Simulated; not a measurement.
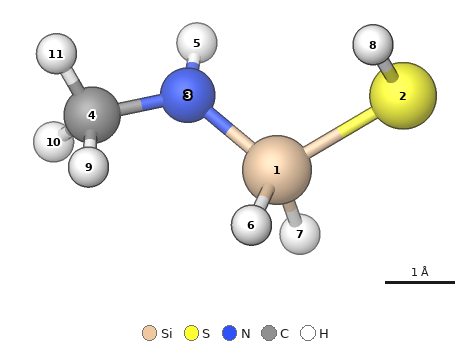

*The input geometry (ball-and-stick view, seen at a tilt; atoms are numbered from 1 in the order of the input).*

Bond lengths as drawn: C–H 1.09 to 1.10 Å, C–N 1.45 Å, H–N 1.01 Å, H–S 1.34 Å, H–Si 1.49 Å, N–Si 1.71 Å and S–Si 2.13 Å.

# Nudged elastic band, with input and output: CH7NSSi

CH7NSSi, computed with RKS PBE0-D4/def2-SVP.

Figures and captions count atoms from 1; the log counts them from 0 in places.

## Log
```
Functional definition: PBE0
  name "PBE0"
  cite "Adamo & Barone, J. Chem. Phys. 110, 6158 (1999) doi:10.1063/1.478522"
  cite "Perdew, Burke & Ernzerhof, Phys. Rev. Lett. 77, 3865 (1996) doi:10.1103/PhysRevLett.77.3865"
  parent pbe
  parameter a = 0.25
  parameter kappa = 0.804
  parameter beta = 0.06672455060314922
  exchange = (1 - a)*pbe_x(kappa = kappa, mu = beta*pi^2/3) + a*exact_x
  correlation = pbe_c(beta = beta)
1056 factors; integrals over basis functions are off by at most 5.7e-4 eV
mean field evaluation 1: about -21332.2202 eV, gradient 4.8e1 eV
mean field evaluation 2: about -21326.8465 eV, gradient 6.7e1 eV
mean field evaluation 4: about -21337.2481 eV, gradient 2.5e0 eV
mean field evaluation 8: about -21337.2792 eV, gradient 1.0e-1 eV
mean field evaluation 16: about -21337.2792 eV, gradient 5.1e-5 eV
mean field -21337.27919760 eV, -784.1305475843 hartree, gradient 5.1e-5 eV, S^2 0.000000; 0 other end points of the search recorded, 0 dependent functions left out
the calculation of the forces begins
reference -21337.27922449 eV, -784.1305485728 hartree; 25, 25 occupied and 74, 74 virtual orbitals, 1056 factors
1053 factors; integrals over basis functions are off by at most 8.7e-4 eV
mean field evaluation 32: about -21334.5083 eV, gradient 6.4e-6 eV
mean field -21334.50829017 eV, -784.0287186147 hartree, gradient 6.3e-6 eV, S^2 0.000000; 0 other end points of the search recorded, 0 dependent functions left out
[... from here on the field's lines of each further geometry are left out, up to the last ...]
WARN: NEB end point (image 0): max|allowed force component| = 3.441e-1 eV/Å (the criterion of neb.relax_end_points is 1.000e-2). That is over neb.f_tol: it is no minimum, so the barrier can be far off. Relax it first
WARN: NEB end point (image 6): max|allowed force component| = 5.310e-1 eV/Å (the criterion of neb.relax_end_points is 1.000e-2). That is over neb.f_tol: it is no minimum, so the barrier can be far off. Relax it first
NEB iter   1: max|band force component| = 4.425e0 eV/Å  barrier→ = 4.9122 eV  barrier← = 2.1482 eV  Δτ_max = 0.2000 Å  (199 SCF iters)
NEB iter   2: max|band force component| = 3.229e0 eV/Å  barrier→ = 3.9401 eV  barrier← = 1.1761 eV  Δτ_max = 0.2000 Å  (148 SCF iters)
NEB iter   3: max|band force component| = 1.212e1 eV/Å  barrier→ = 3.1468 eV  barrier← = 0.3828 eV  Δτ_max = 0.1028 Å  (145 SCF iters)
NEB iter   4: max|band force component| = 1.385e0 eV/Å  barrier→ = 3.0474 eV  barrier← = 0.2834 eV  Δτ_max = 0.2000 Å  (143 SCF iters)
NEB iter   5: max|band force component| = 2.752e0 eV/Å  barrier→ = 3.0018 eV  barrier← = 0.2378 eV  Δτ_max = 0.1004 Å  (140 SCF iters)
NEB iter   6: max|band force component| = 1.155e0 eV/Å  barrier→ = 2.9383 eV  barrier← = 0.1743 eV  Δτ_max = 0.1997 Å  (140 SCF iters)
NEB iter   7: max|band force component| = 2.317e0 eV/Å  barrier→ = 2.9587 eV  barrier← = 0.1947 eV  Δτ_max = 0.1004 Å  (139 SCF iters)
NEB iter   8: max|band force component| = 3.085e-1 eV/Å  barrier→ = 2.8615 eV  barrier← = 0.0975 eV  CI = image 4  Δτ_max = 0.1997 Å  (140 SCF iters)
NEB iter   9: max|band force component| = 9.748e-1 eV/Å  barrier→ = 2.9507 eV  barrier← = 0.1866 eV  CI = image 4  Δτ_max = 0.0997 Å  (138 SCF iters)
NEB iter  10: max|band force component| = 4.941e-1 eV/Å  barrier→ = 2.9531 eV  barrier← = 0.1891 eV  CI = image 4  Δτ_max = 0.1006 Å  (133 SCF iters)
NEB iter  11: max|band force component| = 1.152e0 eV/Å  barrier→ = 2.9670 eV  barrier← = 0.2030 eV  CI = image 4  Δτ_max = 0.0501 Å  (140 SCF iters)
NEB iter  12: max|band force component| = 1.172e-1 eV/Å  barrier→ = 2.9625 eV  barrier← = 0.1985 eV  CI = image 4  Δτ_max = 0.0380 Å  (132 SCF iters)
NEB iter  13: max|band force component| = 1.516e-1 eV/Å  barrier→ = 2.9598 eV  barrier← = 0.1958 eV  CI = image 4  Δτ_max = 0.0190 Å  (130 SCF iters)
NEB iter  14: max|band force component| = 1.123e-1 eV/Å  barrier→ = 2.9596 eV  barrier← = 0.1956 eV  CI = image 4  Δτ_max = 0.0258 Å  (125 SCF iters)
NEB iter  15: max|band force component| = 5.362e-2 eV/Å  barrier→ = 2.9603 eV  barrier← = 0.1962 eV  CI = image 4  Δτ_max = 0.0117 Å  (123 SCF iters)
NEB iter  16: max|band force component| = 1.479e-2 eV/Å  barrier→ = 2.9601 eV  barrier← = 0.1960 eV  CI = image 4  Δτ_max = 0.0161 Å  (116 SCF iters)
NEB iter  17: max|band force component| = 6.819e-2 eV/Å  barrier→ = 2.9598 eV  barrier← = 0.1958 eV  CI = image 4  Δτ_max = 0.0380 Å  (25 SCF iters)
NEB iter  18: max|band force component| = 7.298e-2 eV/Å  barrier→ = 2.9597 eV  barrier← = 0.1957 eV  CI = image 4  Δτ_max = 0.0190 Å  (122 SCF iters)
the calculation of the forces begins
reference -21334.51167690 eV, -784.0288430745 hartree; 25, 25 occupied and 74, 74 virtual orbitals, 1058 factors
these checks for a lower state are left out or cut short: stability, starts, cluster_reference, orbital_swaps, neighbouring_geometries, increment
1054 factors; integrals over basis functions are off by at most 8.9e-4 eV
mean field -21334.51936160 eV, -784.0291254822 hartree, gradient 2.4e-6 eV, S^2 0.000000; 0 other end points of the search recorded, 0 dependent functions left out
the calculation of the forces begins
reference -21334.51938861 eV, -784.0291264750 hartree; 25, 25 occupied and 74, 74 virtual orbitals, 1054 factors
NEB iter  19: max|band force component| = 3.727e-2 eV/Å  barrier→ = 2.9595 eV  barrier← = 0.1955 eV  CI = image 4  CI's point: of a kind that is not told: the force calls were inconclusive, a negative curvature could not be distinguished from the path's own, the only one lies far off the path, or fixed occupations may fill a level only in part  Δτ_max = 0.0000 Å  (976 SCF iters)
```

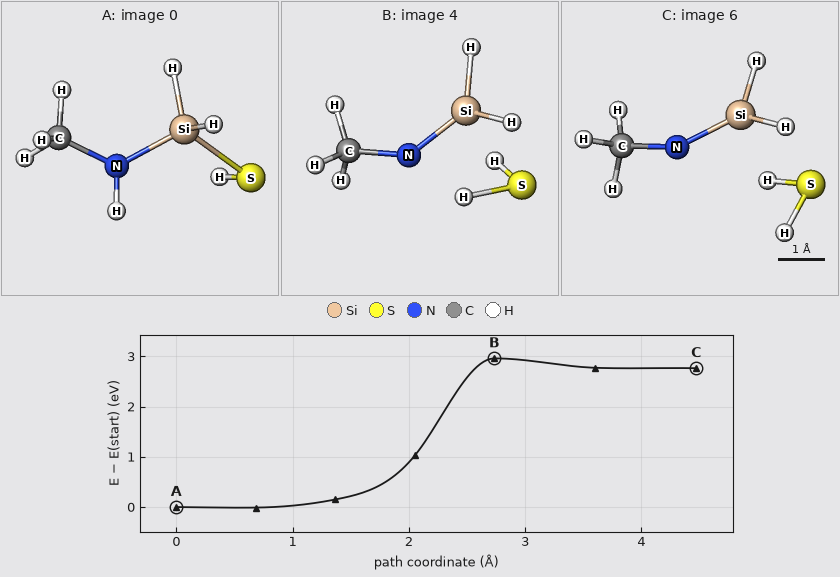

*Images of the last band (counted from 0; ball-and-stick, seen at a tilt) above the energy along the path; the line is a cubic interpolation that uses the forces.*

The highest image is number 4, 2.959 eV above the start and 0.195 eV above the end (the climbing image); the end lies 2.764 eV above the start. The path is 4.47 Å long. The band converged in 19 iterations. The end points carry forces over 0.1 eV/Å, so they aren't fully relaxed minima and the barriers are approximate.

```
Total energy: -21334.51394271 eV, -784.0289263418 hartree
Atom 0 at    -0.275794    -1.035507    -0.858922 Å, force     0.011914     0.006645     0.008332 eV/Å
Atom 1 at     2.064171    -1.376732     0.294915 Å, force     0.001492    -0.007804     0.001425 eV/Å
Atom 2 at    -0.088186     0.526691    -0.481349 Å, force    -0.013333    -0.008481    -0.004216 eV/Å
Atom 3 at    -0.781012     1.493093     0.310378 Å, force     0.005655     0.002728    -0.000281 eV/Å
Atom 4 at     1.485935    -0.084862    -0.023524 Å, force    -0.002213     0.005987    -0.002565 eV/Å
Atom 5 at    -1.271957    -1.990925    -0.264489 Å, force    -0.000564     0.001714    -0.002072 eV/Å
Atom 6 at     0.269958    -1.568170    -2.133741 Å, force    -0.002965    -0.000145    -0.002211 eV/Å
Atom 7 at     1.515166    -1.344536     1.529002 Å, force     0.000338     0.002337     0.000686 eV/Å
Atom 8 at    -1.719221     1.127332     0.773276 Å, force     0.000205    -0.000504    -0.002286 eV/Å
Atom 9 at    -1.051479     2.386549    -0.283825 Å, force     0.001648    -0.000559     0.001465 eV/Å
Atom 10 at    -0.147682     1.867067     1.138281 Å, force    -0.002178    -0.001918     0.001723 eV/Å
Dipole moment:    -0.092582    -0.231521     0.262700 e Å
```

## The last band as extended XYZ (Å, eV, eV/Å)
```
11
Properties=species:S:1:pos:R:3:forces:R:3 image=0 energy=-21337.47341
Si    0.0548   -1.0853   -0.5063   -0.0567  -0.2518  -0.1377
S     1.6861   -2.3304    0.0781    0.1637  -0.1576  -0.1283
N     0.3370    0.5248   -0.0126   -0.2630   0.3314   0.1744
C    -0.6979    1.5100    0.2163    0.3441  -0.2759  -0.0517
H     1.2530    0.9155   -0.1676    0.2896   0.1050  -0.0452
H    -1.2420   -1.4718    0.1077   -0.1435  -0.0500   0.0504
H    -0.0137   -1.3481   -1.9720   -0.0172  -0.0472  -0.1430
H     1.5919   -2.0234    1.3832   -0.0008   0.0453   0.2028
H    -1.6286    1.0043    0.4842   -0.2674  -0.1050   0.0767
H    -0.9049    2.1358   -0.6605   -0.0864   0.2003  -0.2223
H    -0.4357    2.1687    1.0495    0.0377   0.2055   0.2239
11
Properties=species:S:1:pos:R:3:forces:R:3 image=1 energy=-21337.48416
Si    0.0711   -1.1247   -0.5841    0.0059   0.0058   0.0068
S     1.6960   -2.2671    0.2445   -0.0048  -0.0182  -0.0002
N     0.2738    0.5486   -0.2452    0.0067   0.0019   0.0018
C    -0.6976    1.4743    0.2825   -0.0012  -0.0008   0.0004
H     1.1788    0.9603   -0.4447    0.0017   0.0219  -0.0167
H    -1.2649   -1.4936   -0.0265    0.0030   0.0180   0.0094
H     0.1307   -1.5229   -2.0249   -0.0006   0.0050   0.0058
H     1.5508   -1.7521    1.4857    0.0049  -0.0209   0.0021
H    -1.6135    0.9357    0.5698    0.0007  -0.0102  -0.0078
H    -0.9957    2.2520   -0.4449   -0.0038  -0.0055  -0.0038
H    -0.3297    1.9897    1.1876   -0.0125   0.0030   0.0022
11
Properties=species:S:1:pos:R:3:forces:R:3 image=2 energy=-21337.32245
Si    0.0182   -1.1864   -0.6609    0.0998  -0.0156   0.0729
S     1.8294   -1.9740    0.2193   -0.0613  -0.2713  -0.0086
N     0.1507    0.4847   -0.2831    0.0108   0.0049   0.0602
C    -0.7133    1.4791    0.3004   -0.0023  -0.0150   0.0104
H     1.1384    0.7051   -0.2142    0.0192   0.3059  -0.0923
H    -1.2574   -1.7693   -0.1383    0.0206   0.1147   0.0518
H     0.1459   -1.5774   -2.0995   -0.0193   0.0224   0.0298
H     1.5454   -1.4419    1.4314    0.0306  -0.0598  -0.0515
H    -1.6517    1.0371    0.6703   -0.0081  -0.0677  -0.0616
H    -0.9866    2.2958   -0.3938    0.0012  -0.0509  -0.0465
H    -0.2191    1.9472    1.1685   -0.0911   0.0325   0.0353
11
Properties=species:S:1:pos:R:3:forces:R:3 image=3 energy=-21336.44445
Si   -0.0814   -1.1662   -0.7530    1.0120  -0.5795   0.4564
S     1.9505   -1.5747    0.2347   -0.5379  -0.9572  -0.2649
N     0.0850    0.4919   -0.3848    0.8207  -0.1787   0.4818
C    -0.7227    1.4866    0.3035    0.2654  -0.0522   0.0019
H     1.1138    0.2970   -0.0867   -1.8060   1.9036  -0.2449
H    -1.2548   -1.9466   -0.2265    0.1208   0.2089   0.0335
H     0.2138   -1.5943   -2.1444   -0.1518  -0.0202  -0.1175
H     1.5153   -1.3430    1.4985   -0.0467  -0.0385  -0.1438
H    -1.6641    1.0999    0.7450    0.2182  -0.2016  -0.1675
H    -1.0169    2.3501   -0.3250    0.1468  -0.1811  -0.1334
H    -0.1387    1.8992    1.1387   -0.0414   0.0965   0.0984
11
Properties=species:S:1:pos:R:3:forces:R:3 image=4 energy=-21334.51392
Si   -0.2758   -1.0355   -0.8589    0.0119   0.0066   0.0083
S     2.0642   -1.3767    0.2949    0.0015  -0.0078   0.0014
N    -0.0882    0.5267   -0.4813   -0.0133  -0.0085  -0.0042
C    -0.7810    1.4931    0.3104    0.0057   0.0027  -0.0003
H     1.4859   -0.0849   -0.0235   -0.0022   0.0060  -0.0026
H    -1.2720   -1.9909   -0.2645   -0.0006   0.0017  -0.0021
H     0.2700   -1.5682   -2.1337   -0.0030  -0.0001  -0.0022
H     1.5152   -1.3445    1.5290    0.0003   0.0023   0.0007
H    -1.7192    1.1273    0.7733    0.0002  -0.0005  -0.0023
H    -1.0515    2.3865   -0.2838    0.0016  -0.0006   0.0015
H    -0.1477    1.8671    1.1383   -0.0022  -0.0019   0.0017
11
Properties=species:S:1:pos:R:3:forces:R:3 image=5 energy=-21334.70122
Si   -0.3827   -0.9513   -0.9716   -0.0328  -0.0081  -0.0150
S     2.0827   -1.5683    0.4242    0.0166  -0.0515   0.0244
N    -0.3759    0.6114   -0.6659   -0.0159   0.0269  -0.0392
C    -0.8954    1.5211    0.2906   -0.0240   0.0044   0.0138
H     2.1038   -0.2508    0.1179    0.0672   0.0043   0.0093
H    -1.1893   -2.0335   -0.3109    0.0068  -0.0050   0.0044
H     0.2677   -1.4335   -2.2142   -0.0015   0.0106  -0.0082
H     1.4891   -1.3335    1.6141    0.0015   0.0062   0.0086
H    -1.7593    1.1517    0.8807   -0.0031   0.0066   0.0135
H    -1.2181    2.4629   -0.1919   -0.0156   0.0078   0.0059
H    -0.1227    1.8238    1.0271    0.0009  -0.0022  -0.0176
11
Properties=species:S:1:pos:R:3:forces:R:3 image=6 energy=-21334.70939
Si   -0.3015   -0.8366   -0.9624   -0.1033  -0.3613  -0.2079
S     1.9311   -1.7810    0.4390    0.0884  -0.2907  -0.0557
N    -0.3971    0.7205   -0.6846   -0.0396   0.5310   0.1956
C    -0.9905    1.5502    0.3104    0.1826  -0.2856  -0.3368
H     2.5249   -0.6251    0.0989    0.1152   0.1817  -0.0504
H    -1.1002   -1.9327   -0.3303   -0.0653  -0.1132   0.0563
H     0.3530   -1.2792   -2.2112    0.0656  -0.0588  -0.1026
H     1.4406   -1.2582    1.5744   -0.0649   0.0750   0.1931
H    -1.6557    1.0330    1.0195   -0.1891  -0.0902   0.2166
H    -1.5824    2.3457   -0.1598   -0.1636   0.2446  -0.0838
H    -0.2224    2.0633    0.9060    0.1739   0.1675   0.1755
```

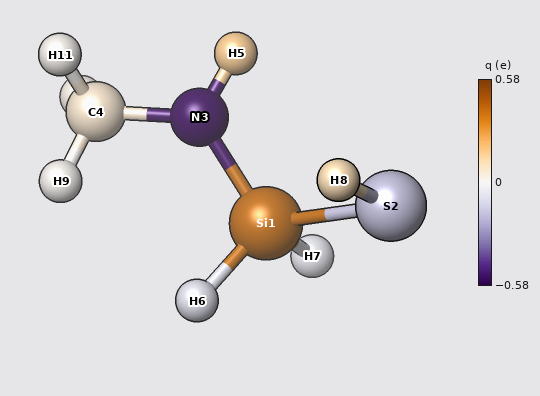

*Mulliken charges, as the colour of each atom (ball-and-stick view, seen at a tilt; atoms are numbered from 1 in the order of the input).*

By element: Si +0.43, S −0.18, N −0.55, C +0.08 and H −0.08 to +0.18 e.

This output came from the following input.

## Input file
```yaml
crystal:
  periodic: [false, false, false]
  atoms:
    - {symbol: Si, position_ang: [0.054828, -1.085268, -0.506294]}
    - {symbol: S, position_ang: [1.686054, -2.330428, 0.078122]}
    - {symbol: N, position_ang: [0.337006, 0.524802, -0.012634]}
    - {symbol: C, position_ang: [-0.697877, 1.509996, 0.216304]}
    - {symbol: H, position_ang: [1.252977, 0.915456, -0.167571]}
    - {symbol: H, position_ang: [-1.242017, -1.471815, 0.107677]}
    - {symbol: H, position_ang: [-0.013742, -1.348145, -1.971959]}
    - {symbol: H, position_ang: [1.591861, -2.023358, 1.383161]}
    - {symbol: H, position_ang: [-1.628640, 1.004252, 0.484168]}
    - {symbol: H, position_ang: [-0.904864, 2.135813, -0.660518]}
    - {symbol: H, position_ang: [-0.435686, 2.168695, 1.049547]}
basis:
  gaussian: {orbitals: def2-SVP}
hamiltonian: {xc: pbe0, dispersion: d4}
neb:
  images: 5
  climbing: true
  max_iterations: 40
  initial_path: idpp
  final_atoms:
    - {symbol: Si, position_ang: [-0.388441, -0.863480, -0.905768]}
    - {symbol: S, position_ang: [1.795825, -1.900725, 0.506157]}
    - {symbol: N, position_ang: [-0.355581, 0.709591, -0.718025]}
    - {symbol: C, position_ang: [-0.858759, 1.639144, 0.237574]}
    - {symbol: H, position_ang: [2.469914, -0.816896, 0.087626]}
    - {symbol: H, position_ang: [-1.255354, -1.854972, -0.195418]}
    - {symbol: H, position_ang: [0.199929, -1.427179, -2.138579]}
    - {symbol: H, position_ang: [1.374468, -1.276817, 1.617938]}
    - {symbol: H, position_ang: [-1.545517, 1.217648, 0.988295]}
    - {symbol: H, position_ang: [-1.397492, 2.451014, -0.267198]}
    - {symbol: H, position_ang: [-0.039091, 2.122671, 0.787396]}
```

Command:
```bash
dft run in.yaml --threads 4 --pin off --events-out ev --progress --plain --max-ram 9574MiB
```

## Results in brief

```json
{"quantity": "outcome", "value": "converged"}
{"quantity": "barrier, forward", "value": "2.959 eV"}
{"quantity": "barrier, backward", "value": "0.196 eV"}
{"quantity": "dipole moment (one image of the band)", "value": "1.74 D"}
{"quantity": "hardware", "value": "4 threads of Arm Neoverse V2, 23 GiB of memory available, shared host"}
{"quantity": "wall time", "value": "2.3 min (CPU time 8.6 min)"}
{"quantity": "peak memory", "value": "0.48 GiB"}
```
